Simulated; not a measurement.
# C₂₁H₁₈N₂S₃: a spread of methods and bases, part 2 of 2

Gaussian basis; the settings change from run to run. The steps go on from the part before.

## 5. B97/STO-3G

Set apart from the defaults: atoms shaken by 0.03 Å, the search for lower states set to light.

Input file in.yaml:

```yaml
crystal:
  periodic: [false, false, false]
  atoms:
    - {symbol: C, position_ang: [-8.872887, -1.528764, -0.445235]}
    - {symbol: N, position_ang: [-7.406685, -1.790898, -0.525297]}
    - {symbol: C, position_ang: [-6.929863, -3.107105, -0.043794]}
    - {symbol: C, position_ang: [-6.566593, -0.730865, -0.542737]}
    - {symbol: C, position_ang: [-6.866663, 0.625836, -0.774840]}
    - {symbol: C, position_ang: [-5.756241, 1.455862, -0.792920]}
    - {symbol: C, position_ang: [-4.571990, 0.787155, -0.578245]}
    - {symbol: C, position_ang: [-3.204621, 1.345008, -0.562967]}
    - {symbol: C, position_ang: [-2.070694, 0.620726, -0.408734]}
    - {symbol: C, position_ang: [-0.781256, 1.223971, -0.390939]}
    - {symbol: C, position_ang: [-0.387681, 2.639331, -0.538982]}
    - {symbol: C, position_ang: [1.009361, 2.854704, -0.357165]}
    - {symbol: C, position_ang: [1.765883, 1.548971, -0.136801]}
    - {symbol: C, position_ang: [3.179200, 1.496573, -0.039887]}
    - {symbol: C, position_ang: [3.806358, 0.393182, 0.286944]}
    - {symbol: C, position_ang: [5.272816, 0.276855, 0.455035]}
    - {symbol: C, position_ang: [6.292186, 1.166794, 0.410488]}
    - {symbol: C, position_ang: [7.554666, 0.639898, 0.626689]}
    - {symbol: C, position_ang: [7.586482, -0.730403, 0.860702]}
    - {symbol: C, position_ang: [8.744246, -1.558607, 1.045139]}
    - {symbol: C, position_ang: [10.072027, -1.246552, 1.114416]}
    - {symbol: C, position_ang: [11.047353, -2.121342, 1.352569]}
    - {symbol: N, position_ang: [12.005964, -2.921460, 1.633154]}
    - {symbol: S, position_ang: [5.951164, -1.333791, 0.771751]}
    - {symbol: S, position_ang: [0.621005, 0.283125, -0.075023]}
    - {symbol: S, position_ang: [-4.885036, -0.938730, -0.396665]}
    - {symbol: H, position_ang: [-9.444494, -2.561833, -0.538409]}
    - {symbol: H, position_ang: [-9.224851, -1.066152, 0.541310]}
    - {symbol: H, position_ang: [-9.178593, -0.883937, -1.233761]}
    - {symbol: H, position_ang: [-7.649612, -3.863673, -0.329921]}
    - {symbol: H, position_ang: [-5.990281, -3.294190, -0.647966]}
    - {symbol: H, position_ang: [-6.685961, -3.189809, 1.009363]}
    - {symbol: H, position_ang: [-7.926087, 0.974549, -0.883087]}
    - {symbol: H, position_ang: [-5.851955, 2.545969, -0.932449]}
    - {symbol: H, position_ang: [-3.277124, 2.473262, -0.710893]}
    - {symbol: H, position_ang: [-2.129238, -0.389913, -0.227691]}
    - {symbol: H, position_ang: [-1.034919, 3.393184, -0.706663]}
    - {symbol: H, position_ang: [1.456797, 3.804170, -0.473333]}
    - {symbol: H, position_ang: [3.675830, 2.475161, -0.102259]}
    - {symbol: H, position_ang: [3.258179, -0.674656, 0.342330]}
    - {symbol: H, position_ang: [6.040387, 2.295359, 0.149282]}
    - {symbol: H, position_ang: [8.518118, 1.274453, 0.637978]}
    - {symbol: H, position_ang: [8.436514, -2.663607, 1.211961]}
    - {symbol: H, position_ang: [10.345284, -0.179486, 1.045511]}
basis:
  gaussian: {orbitals: STO-3G}
hamiltonian: {xc: {name: B97}}
scf: {lower_state_search: light}
output: {forces: true}
```

On the command line:

```console
$ dft run in.yaml --threads 2 --pin off --events-out ev --progress --plain --max-ram 32768MiB --backend cuda --devices 0, --max-vram 18GiB
```

Output:

```text
Functional definition: B97
  name "B97"
  cite "Becke, J. Chem. Phys. 107, 8554 (1997) doi:10.1063/1.475007"
  parameter cx = 0.1943
  parameter cx0 = 0.8094
  parameter cx1 = 0.5073
  parameter cx2 = 0.7481
  parameter css0 = 0.1737
  parameter css1 = 2.3487
  parameter css2 = -2.4868
  parameter cos0 = 0.9454
  parameter cos1 = 0.7471
  parameter cos2 = -4.5961
  exchange = spin_sum(e_x_unif_s*poly(b97_u_x, cx0, cx1, cx2)) + cx*exact_x
  correlation = spin_sum(e_c_pw_same_spin*poly(b97_u_same, css0, css1, css2))
      + integral(e_c_pw_opposite_spin*poly(b97_u_opposite, cos0, cos1, cos2))
2198 factors; integrals over basis functions are off by at most 4.6e-5 eV
mean field evaluation 1: about -56869.6471 eV, gradient 4.1e1 eV
mean field evaluation 2: about -56844.8234 eV, gradient 9.1e1 eV
mean field evaluation 4: about -56875.2550 eV, gradient 5.5e0 eV
mean field evaluation 8: about -56874.9522 eV, gradient 6.9e-1 eV
mean field evaluation 16: about -56874.9541 eV, gradient 6.9e-4 eV
mean field -56874.95409583 eV, -2090.1160117932 hartree, gradient 7.5e-5 eV, S^2 0.000000; 0 other end points of the search recorded, 0 dependent functions left out
the calculation of the forces begins
reference -56874.95413566 eV, -2090.1160132571 hartree; 103, 103 occupied and 57, 57 virtual orbitals, 2198 factors
Total energy: -56874.95413566 eV, -2090.1160132571 hartree
Atom 0 at    -8.872887    -1.528764    -0.445235 Å, force    -1.538553    -3.044104     2.280797 eV/Å
Atom 1 at    -7.406685    -1.790898    -0.525297 Å, force    -2.854619    -2.064168     0.429827 eV/Å
Atom 2 at    -6.929863    -3.107105    -0.043794 Å, force     1.705529     0.018040    -2.096755 eV/Å
Atom 3 at    -6.566593    -0.730865    -0.542737 Å, force     0.640772     3.331806    -0.456908 eV/Å
Atom 4 at    -6.866663     0.625836    -0.774840 Å, force    -3.371299    -0.832067     0.042897 eV/Å
Atom 5 at    -5.756241     1.455862    -0.792920 Å, force     0.206953     1.702560    -0.071284 eV/Å
Atom 6 at    -4.571990     0.787155    -0.578245 Å, force     1.918574     0.033576    -0.062772 eV/Å
Atom 7 at    -3.204621     1.345008    -0.562967 Å, force    -3.020178     1.393782    -0.407809 eV/Å
Atom 8 at    -2.070694     0.620726    -0.408734 Å, force     0.213607     3.094136    -0.321799 eV/Å
Atom 9 at    -0.781256     1.223971    -0.390939 Å, force     1.560995     3.763143    -0.294291 eV/Å
Atom 10 at    -0.387681     2.639331    -0.538982 Å, force     3.429378    -5.237932     1.379625 eV/Å
Atom 11 at     1.009361     2.854704    -0.357165 Å, force    -0.476549    -5.179615     0.041775 eV/Å
Atom 12 at     1.765883     1.548971    -0.136801 Å, force    -3.134628     5.848664    -1.143060 eV/Å
Atom 13 at     3.179200     1.496573    -0.039887 Å, force    -1.644381     2.619891    -0.008928 eV/Å
Atom 14 at     3.806358     0.393182     0.286944 Å, force     2.471840    -6.260898     0.705781 eV/Å
Atom 15 at     5.272816     0.276855     0.455035 Å, force    -1.689138    -2.729957     0.271982 eV/Å
Atom 16 at     6.292186     1.166794     0.410488 Å, force    -1.072552     5.816974    -1.281261 eV/Å
Atom 17 at     7.554666     0.639898     0.626689 Å, force     3.912921     1.606993     0.288152 eV/Å
Atom 18 at     7.586482    -0.730403     0.860702 Å, force    -0.079994     1.011876    -0.398167 eV/Å
Atom 19 at     8.744246    -1.558607     1.045139 Å, force    -1.421654    -3.471412     0.698698 eV/Å
Atom 20 at    10.072027    -1.246552     1.114416 Å, force    -3.634300     4.374878    -0.852392 eV/Å
Atom 21 at    11.047353    -2.121342     1.352569 Å, force     9.302906    -7.971657     2.592864 eV/Å
Atom 22 at    12.005964    -2.921460     1.633154 Å, force    -5.064911     4.179229    -1.557978 eV/Å
Atom 23 at     5.951164    -1.333791     0.771751 Å, force    -0.912370    -1.006927     0.180147 eV/Å
Atom 24 at     0.621005     0.283125    -0.075023 Å, force     0.436980    -2.880136     0.349372 eV/Å
Atom 25 at    -4.885036    -0.938730    -0.396665 Å, force     2.369137    -1.026891     0.455841 eV/Å
Atom 26 at    -9.444494    -2.561833    -0.538409 Å, force     1.296512     2.281036     0.024292 eV/Å
Atom 27 at    -9.224851    -1.066152     0.541310 Å, force     0.660076    -0.418980    -0.917758 eV/Å
Atom 28 at    -9.178593    -0.883937    -1.233761 Å, force    -0.484641     1.073590    -1.489515 eV/Å
Atom 29 at    -7.649612    -3.863673    -0.329921 Å, force    -0.663550    -0.617526    -0.048818 eV/Å
Atom 30 at    -5.990281    -3.294190    -0.647966 Å, force    -0.623061    -0.216137     0.763660 eV/Å
Atom 31 at    -6.685961    -3.189809     1.009363 Å, force     0.054822     0.191532     1.111877 eV/Å
Atom 32 at    -7.926087     0.974549    -0.883087 Å, force     1.054366    -0.185294     0.050429 eV/Å
Atom 33 at    -5.851955     2.545969    -0.932449 Å, force     0.246607    -0.237294     0.004290 eV/Å
Atom 34 at    -3.277124     2.473262    -0.710893 Å, force     0.875355    -1.388609     0.186155 eV/Å
Atom 35 at    -2.129238    -0.389913    -0.227691 Å, force    -0.250734    -3.417940     0.437480 eV/Å
Atom 36 at    -1.034919     3.393184    -0.706663 Å, force    -3.136010     3.342410    -0.811474 eV/Å
Atom 37 at     1.456797     3.804170    -0.473333 Å, force     1.073443     1.620030    -0.073121 eV/Å
Atom 38 at     3.675830     2.475161    -0.102259 Å, force     0.247175    -0.117811    -0.099080 eV/Å
Atom 39 at     3.258179    -0.674656     0.342330 Å, force     1.095157     3.012435    -0.037899 eV/Å
Atom 40 at     6.040387     2.295359     0.149282 Å, force     1.015471    -2.611162     0.779043 eV/Å
Atom 41 at     8.518118     1.274453     0.637978 Å, force    -1.708762    -1.026495    -0.102703 eV/Å
Atom 42 at     8.436514    -2.663607     1.211961 Å, force     0.888845     1.620202    -0.374728 eV/Å
Atom 43 at    10.345284    -0.179486     1.045511 Å, force     0.104462     0.006227    -0.166485 eV/Å
Dipole moment:    -2.330545    -0.055958    -0.125291 e Å
```

Run time: 13 s. Hardware: 1 × H100 (card shared with other runs) with 2 threads of AMD EPYC 7R13, shared host; peak host memory 1.2 GiB.

Largest force 12.523 eV/Å, dipole 11.21 D.

## 6. The runs in one table

| level | charge | multiplicity | geometry | functions | energy (eV) | time |
| --- | --- | --- | --- | --- | --- | --- |
| revPBE0/def2-TZVP | 0 | 1 | relaxed | 932 | -57639.582 | 25 s |
| BLYP/def2-mTZVPP | 0 | 1 | relaxed | 618 | -57555.582 | 9.5 s |
| BLYP/6-31++G** | 1 | 2 | relaxed, point charge | 612 | -57537.523 | 13 s |
| B97/STO-3G | 0 | 1 | shaken | 160 | -56874.954 | 13 s |

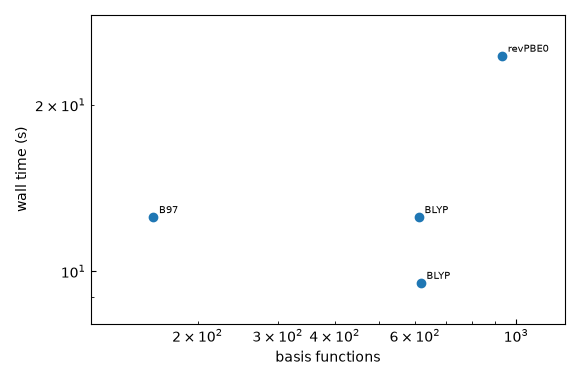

Wall time against the number of basis functions (shared host).

## 7. What came out

The summary covers parts 1 to 2.

| quantity | value |
| --- | --- |
| runs | 4 |
| quickest | BLYP/def2-mTZVPP, 9.5 s |
| slowest | revPBE0/def2-TZVP, 25 s |
| spread of total energies, same state and geometry | 84.0 eV |
| dipole, same state and geometry | 13.62 to 15.01 D |

What this shows: revPBE0/def2-TZVP took 3 times as long as BLYP/def2-mTZVPP. The jobs differ in tasks and options as well as level. The totals spread over 84 eV; they can't be compared across methods or bases. Some of these runs are scalar-relativistic and others not, which shifts the totals of all-electron atoms past neon by eV; core potentials, where a basis has them, take the core out of the total altogether. At the PBE-D4/def2-SVP geometry and in the same state, runs without warnings or point charges leave forces up to 2.37 eV/Å (revPBE0/def2-TZVP), against 12.5 eV/Å where the atoms were moved.
